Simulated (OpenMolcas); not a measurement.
**Run report: Re⁵⁺, multiconfigurational calculation**

Re⁵⁺. Computed at this level: state-averaged CASSCF, active space 2 electrons in the shell 5d, basis ANO-RCC-VDZ, DKH3 scalar Hamiltonian, spin-orbit coupling by RASSI with atomic mean-field integrals (OpenMolcas).

Input:
```
&GATEWAY
Coord
1

Re 0.0 0.0 0.0
Basis=ANO-RCC-VDZ
Group=XYZ
NoMove
AngMom=0.0 0.0 0.0
AMFI
&SEWARD
Relativistic=R03O02
&RASSCF
FileOrb=start.orb
Symmetry=1
Spin=3
nActEl=2 0 0
Inactive=15 19
Ras2=5 0
CIRoot=10 10 1
SDav=10
CIMx=300
Iter=120 100
PrWF=0.3
OrbListing=Nothing
MaxOrb=0
Atom
>>> COPY $Project.JobIph JOB001
&RASSCF
FileOrb=start.orb
Symmetry=1
Spin=1
nActEl=2 0 0
Inactive=15 19
Ras2=5 0
CIRoot=15 15 1
SDav=15
CIMx=300
Iter=120 100
PrWF=0.3
OrbListing=Nothing
MaxOrb=0
Atom
CIOnly
>>> COPY $Project.JobIph JOB002
&RASSI
NrOfJobIphs=2 10 15
1 2 3 4 5 6 7 8 9 10
1 2 3 4 5 6 7 8 9 10 11 12 13 14 15
IphNames
JOB001
JOB002
EJob
SpinOrbit
DIPRint=1.0
SOCoupling=1000.0
Subsets=2
MEES
Property=10
'ANGMOM' 1 'ANGMOM' 2 'ANGMOM' 3 'MLTPL  1' 1 'MLTPL  1' 2 'MLTPL  1' 3
'AMFI' 1 'AMFI' 2 'AMFI' 3 'MLTPL  2' 6
SOProperty=3
'ANGMOM' 1 'ANGMOM' 2 'ANGMOM' 3
```

The file start.orb holds starting orbitals from an earlier step. A driver script formed the levels outside the program, from RASSI's spin-orbit matrix and the active-space energies, averaged over the components of each term or state.

Launched with:
```bash
OMP_NUM_THREADS=1 MOLCAS_MEM=2252 MOLCAS_PROJECT=a pymolcas a.inp > a.log  # once for each step of the input, in one work folder
```

Output (extracts):
```
--- SEWARD ---
Basis set label: RE.ANO-RCC...7S6P4D2F.

      Electronic valence basis set:
      ------------------
      Associated Effective Charge  75.000000 au
      Associated Actual Charge     75.000000 au
      Nuclear Model: Point charge

      Shell  nPrim  nBasis  Cartesian Spherical Contaminant
         s      24       7        X
         p      21       6        X
         d      15       4                 X
         f      11       2                 X
Relativistic=R03O02
                  Relativistic Douglas-Kroll-Hess integrals:
                    - DKH order of Hamiltonian: 3
                    - DKH order of Properties : 2
--- RASSCF ---
Wave function specifications:
      -----------------------------

      Number of closed shell electrons          68
      Number of electrons in active shells       2
      Max number of holes in RAS1 space          0
      Max nr of electrons in RAS3 space          0
      Number of inactive orbitals               34
      Number of active orbitals                  5
      Number of secondary orbitals              20
      Spin quantum number                      1.0
      State symmetry                             1
Orbital specifications:
      -----------------------

      Symmetry species                           1   2
                                                ag  au
      Frozen orbitals                            0   0
      Inactive orbitals                         15  19
      Active orbitals                            5   0
      RAS1 orbitals                              0   0
      RAS2 orbitals                              5   0
      RAS3 orbitals                              0   0
      Secondary orbitals                         7  13
      Deleted orbitals                           0   0
      Number of basis functions                 27  32
      Number of CSFs                            10
      Number of root(s) required                10
      Iter CI   SX   CI       RASSCF       Energy    max ROT     max BLB   max BLB  Level Ln srch  Step   QN
          iter iter root      energy       change     param      element    value   shift minimum  type update
 Nr of preliminary CI iterations:   1
      Total energies have been shifted. Add               -16000.00 au
        1   1    6    0  -686.29485752    0.00E+00   2.50E-01*  17  20 2  3.41E-01*  0.00   0.00    SX    NO
        2   1    6    0  -686.53556398   -2.41E-01*  2.35E-02   12  28 2 -2.39E-01*  0.00   0.00    SX    NO
        3   1    5    0  -686.54914913   -1.36E-02*  2.68E-02   10  26 2  1.82E-01*  0.00   0.00    SX    NO
        4   1    5    0  -686.55684310   -7.69E-03*  2.19E-02   12  28 2 -1.36E-01*  0.00   0.00    SX    NO
        5   1    5    0  -686.56098136   -4.14E-03*  9.11E-03   12  28 2  1.08E-01*  0.00   0.56    LS   YES
        6   1    5    0  -686.56766919   -6.69E-03*  7.64E-04   16  32 2  5.82E-03*  0.00   1.06    QN   YES
        7   1    4    0  -686.56768847   -1.93E-05* -2.22E-05   19  25 2  1.15E-04*  0.00   0.99    QN   YES
        8   1    3    0  -686.56768847   -6.06E-09   3.23E-06    7  23 2 -1.03E-05   0.00   1.03    QN   YES
      Convergence after  8 iterations
        9   1    3    0  -686.56768847   -7.64E-11   3.23E-06   15  31 2  6.57E-07   0.00   1.03    QN   YES
      Natural orbitals and occupation numbers for root  1
      sym 1:   0.803677   0.000000   0.803677   0.196323   0.196323
      Natural orbitals and occupation numbers for root  2
      sym 1:   0.193681   0.806319   0.000000   0.193681   0.806319
      Natural orbitals and occupation numbers for root  3
      sym 1:   0.111499   0.111499  -0.000000   0.888501   0.888501
::    RASSCF root number  1 Total energy: -16686.58547755
::    RASSCF root number  2 Total energy: -16686.58547755
::    RASSCF root number  3 Total energy: -16686.58547755
::    RASSCF root number  4 Total energy: -16686.58547755
::    RASSCF root number  5 Total energy: -16686.58547755
::    RASSCF root number  6 Total energy: -16686.58547755
::    RASSCF root number  7 Total energy: -16686.58547755
::    RASSCF root number  8 Total energy: -16686.52618062
::    RASSCF root number  9 Total energy: -16686.52618062
::    RASSCF root number 10 Total energy: -16686.52618062
--- RASSCF ---
Wave function specifications:
      -----------------------------

      Number of closed shell electrons          68
      Number of electrons in active shells       2
      Max number of holes in RAS1 space          0
      Max nr of electrons in RAS3 space          0
      Number of inactive orbitals               34
      Number of active orbitals                  5
      Number of secondary orbitals              20
      Spin quantum number                      0.0
      State symmetry                             1
Orbital specifications:
      -----------------------

      Symmetry species                           1   2
                                                ag  au
      Frozen orbitals                            0   0
      Inactive orbitals                         15  19
      Active orbitals                            5   0
      RAS1 orbitals                              0   0
      RAS2 orbitals                              5   0
      RAS3 orbitals                              0   0
      Secondary orbitals                         7  13
      Deleted orbitals                           0   0
      Number of basis functions                 27  32
      Number of CSFs                            15
      Number of root(s) required                15
      Iter CI   SX   CI       RASSCF       Energy    max ROT     max BLB   max BLB  Level Ln srch  Step   QN
          iter iter root      energy       change     param      element    value   shift minimum  type update
 Nr of preliminary CI iterations:   1
        1   1    0    0-16686.50669505    0.00E+00   0.00E+00   17  24 1 -4.29E-03*  0.00   0.00    SX    NO
      Natural orbitals and occupation numbers for root  1
      sym 1:   0.571429   0.571429   0.455711   0.001843   0.399589
      Natural orbitals and occupation numbers for root  2
      sym 1:   0.037157   0.532013   0.571429   0.571429   0.287973
      Natural orbitals and occupation numbers for root  3
      sym 1:   0.571429   0.000948   0.571429   0.407959   0.448236
::    RASSCF root number  1 Total energy: -16686.53319748
::    RASSCF root number  2 Total energy: -16686.53319748
::    RASSCF root number  3 Total energy: -16686.53319748
::    RASSCF root number  4 Total energy: -16686.53319748
::    RASSCF root number  5 Total energy: -16686.53319748
::    RASSCF root number  6 Total energy: -16686.50552558
::    RASSCF root number  7 Total energy: -16686.50552558
::    RASSCF root number  8 Total energy: -16686.50552558
::    RASSCF root number  9 Total energy: -16686.50552558
::    RASSCF root number 10 Total energy: -16686.50552558
::    RASSCF root number 11 Total energy: -16686.50552558
::    RASSCF root number 12 Total energy: -16686.50552558
::    RASSCF root number 13 Total energy: -16686.50552558
::    RASSCF root number 14 Total energy: -16686.50552558
::    RASSCF root number 15 Total energy: -16686.38470822
--- RASSI ---
SPIN-FREE ENERGIES:
  (Shifted by EMIN (a.u.) =     -16686.5854775527)

 SF State       Relative EMIN(au)   Rel lowest level(eV)    D:o, cm**(-1)      L_eff

     1             0.0000000000        0.0000000000              0.0000         3.0
     2             0.0000000000        0.0000000000              0.0000         3.0
     3             0.0000000000        0.0000000000              0.0000         3.0
     4             0.0000000000        0.0000000000              0.0000         3.0
     5             0.0000000000        0.0000000000              0.0000         3.0
     6             0.0000000000        0.0000000000              0.0000         3.0
     7             0.0000000000        0.0000000000              0.0000         3.0
    11             0.0522800726        1.4226132492          11474.1497         2.0
    12             0.0522800726        1.4226132492          11474.1497         2.0
    13             0.0522800726        1.4226132492          11474.1497         2.0
    14             0.0522800726        1.4226132492          11474.1497         2.0
    15             0.0522800726        1.4226132492          11474.1497         2.0
    10             0.0592969362        1.6135518329          13014.1732         1.0
     8             0.0592969362        1.6135518329          13014.1732         1.0
     9             0.0592969362        1.6135518329          13014.1732         1.0
    16             0.0799519761        2.1756041040          17547.4305         4.0
    17             0.0799519761        2.1756041040          17547.4305         4.0
    18             0.0799519761        2.1756041040          17547.4305         4.0
    19             0.0799519761        2.1756041040          17547.4305         4.0
    20             0.0799519761        2.1756041040          17547.4305         4.0
    21             0.0799519761        2.1756041040          17547.4305         4.0
    22             0.0799519761        2.1756041040          17547.4305         4.0
    23             0.0799519761        2.1756041040          17547.4305         4.0
    24             0.0799519761        2.1756041040          17547.4305         4.0
    25             0.2007693350        5.4632119213          44063.7758         0.0
     Dipole printing threshold changed to   1.00000000E+00
Eigenvalues of complex Hamiltonian:
   -----------------------------------
  (Shifted by EMIN (a.u.) =     -16686.5854775527)

 SO State       Relative EMIN(au)   Rel lowest level(eV)    D:o, cm**(-1)     J-value

     1            -0.0523312513        0.0000000000              0.0000         1.7
     2            -0.0523312513        0.0000000000              0.0000         1.7
     3            -0.0523312513        0.0000000000              0.0000         1.5
     4            -0.0523312513        0.0000000000              0.0000         1.4
     5            -0.0523312513        0.0000000000              0.0000         1.4
     6            -0.0104072566        1.1408100143           9201.2533         2.5
     7            -0.0104072566        1.1408100143           9201.2533         2.5
     8            -0.0104072566        1.1408100143           9201.2533         2.7
     9            -0.0104072566        1.1408100143           9201.2533         2.7
    10            -0.0104072566        1.1408100143           9201.2533         1.8
    11            -0.0104072566        1.1408100143           9201.2533         2.0
    12            -0.0104072566        1.1408100143           9201.2533         2.3
    13             0.0235415580        2.0646043196          16652.1569         3.5
    14             0.0235415580        2.0646043196          16652.1569         2.7
    15             0.0235415580        2.0646043196          16652.1569         3.4
    16             0.0235415580        2.0646043196          16652.1569         2.8
    17             0.0235415580        2.0646043196          16652.1569         3.3
    18             0.0235415580        2.0646043196          16652.1569         2.9
    19             0.0235415580        2.0646043196          16652.1569         3.4
    20             0.0235415580        2.0646043196          16652.1569         3.8
    21             0.0235415580        2.0646043196          16652.1569         2.6
    22             0.0237941295        2.0714771422          16707.5899         0.0
    23             0.0373377310        2.4400173121          19680.0668         1.7
    24             0.0373377310        2.4400173120          19680.0668         1.4
    25             0.0373377310        2.4400173121          19680.0668         1.3
    26             0.0373377310        2.4400173120          19680.0668         1.7
    27             0.0373377310        2.4400173120          19680.0668         1.7
    28             0.0488896796        2.7543618471          22215.4265         0.6
    29             0.0488896796        2.7543618471          22215.4265         0.6
    30             0.0488896796        2.7543618471          22215.4265         1.0
    31             0.0876321879        3.8085992063          30718.4242         2.7
    32             0.0876321879        3.8085992063          30718.4242         3.0
    33             0.0876321879        3.8085992063          30718.4242         3.4
    34             0.0876321879        3.8085992063          30718.4242         1.9
    35             0.0876321879        3.8085992063          30718.4242         3.0
    36             0.0876321879        3.8085992063          30718.4242         3.4
    37             0.0876321879        3.8085992063          30718.4242         3.7
    38             0.0876321879        3.8085992063          30718.4242         3.8
    39             0.0876321879        3.8085992063          30718.4242         3.4
    40             0.0953487594        4.0185778128          32412.0159         1.6
    41             0.0953487594        4.0185778128          32412.0159         1.8
Weights of the five most important spin-orbit-free states for each spin-orbit state.

 SO State  Total energy (au)           Spin-free states, spin, and weights
 -------------------------------------------------------------------------------------------------------
    1        -0.052331       3 1.0  0.2335    7 1.0  0.1757    2 1.0  0.1688    6 1.0  0.1228    5 1.0  0.1151
    2        -0.052331       6 1.0  0.1981    5 1.0  0.1552    3 1.0  0.1517    2 1.0  0.1305    1 1.0  0.1098
    3        -0.052331       4 1.0  0.2095    5 1.0  0.1881    7 1.0  0.1492    6 1.0  0.1297    1 1.0  0.0913
    4        -0.052331       4 1.0  0.2460    1 1.0  0.1670    3 1.0  0.1326    6 1.0  0.1305    2 1.0  0.1108
    5        -0.052331       1 1.0  0.2268    7 1.0  0.2222    2 1.0  0.1397    5 1.0  0.1083    3 1.0  0.0838
    6        -0.010407       7 1.0  0.4743    1 1.0  0.1950    4 1.0  0.0871    3 1.0  0.0852    5 1.0  0.0737
    7        -0.010407       2 1.0  0.2956    6 1.0  0.1922    5 1.0  0.1768    7 1.0  0.1500    4 1.0  0.0931
    8        -0.010407       2 1.0  0.2477    1 1.0  0.1502    3 1.0  0.1457    7 1.0  0.1423    6 1.0  0.1158
    9        -0.010407       5 1.0  0.3584    4 1.0  0.1839    1 1.0  0.1263    3 1.0  0.1246    7 1.0  0.0959
   10        -0.010407       3 1.0  0.2650    6 1.0  0.2319    5 1.0  0.2287    1 1.0  0.1106    2 1.0  0.0923
   11        -0.010407       4 1.0  0.3884    6 1.0  0.2301    1 1.0  0.1093    3 1.0  0.0948    2 1.0  0.0939
   12        -0.010407       1 1.0  0.2961    3 1.0  0.2048    6 1.0  0.1730    2 1.0  0.1323    4 1.0  0.0770
```

Spin-orbit levels, grouped by J and assigned:

| Configuration | Level | E (cm⁻¹) | LS purity (%) | Landé g |
| --- | --- | --- | --- | --- |
| 5d² | ³F₂ | 0 | 90 | 0.704 |
| 5d² | ³F₃ | 9,201 | 100 | 1.084 |
| 5d² | ³F₄ | 16,650 | 88 | 1.221 |
| 5d² | ³P₀ | 16,710 | 92 | – |
| 5d² | J = 2 (even, mixed) | 19,680 | 49 | 1.186 |
| 5d² | ³P₁ | 22,220 | 100 | 1.501 |
| 5d² | ¹G₄ | 30,720 | 88 | 1.030 |
| 5d² | ³P₂ | 32,410 | 57 | 1.277 |
| 5d² | ¹S₀ | 58,770 | 92 | – |

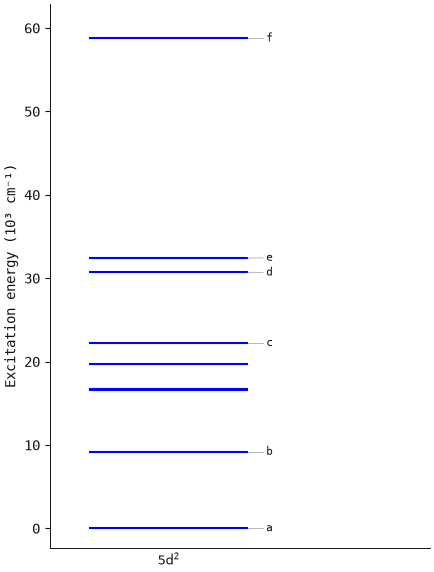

Fig. 1: The lowest computed levels of Re⁵⁺, 6 of them lettered. a: 5d² ³F₂ at 0; b: 5d² ³F₃ at 9,200 cm⁻¹; c: 5d² ³P₁ at 22,200 cm⁻¹; d: 5d² ¹G₄ at 30,700 cm⁻¹; e: 5d² ³P₂ at 32,400 cm⁻¹; f: 5d² ¹S₀ at 58,800 cm⁻¹.

Results in brief:

| quantity | value |
| --- | --- |
| outcome | converged |
| lowest level | 5d² ³F₂ |
| first excited level | 5d² ³F₃, 9,201 cm⁻¹ |
| energy of the lowest spin-free term | −16686.58548 hartree |
| energy of the lowest spin-orbit level | −16686.63781 hartree |
| largest spread among components of a term | 0.0 cm⁻¹ |
| hardware | 1 thread of Arm Neoverse V1, 24 GiB of memory available, shared host |
| wall time | 5.2 s |

Notes:

Without dynamic correlation the splittings between terms come out too large, often by 20 to 50 %. Caveats: small basis contracted for the neutral atom, rough for a high charge; only configurations of the active space are included.
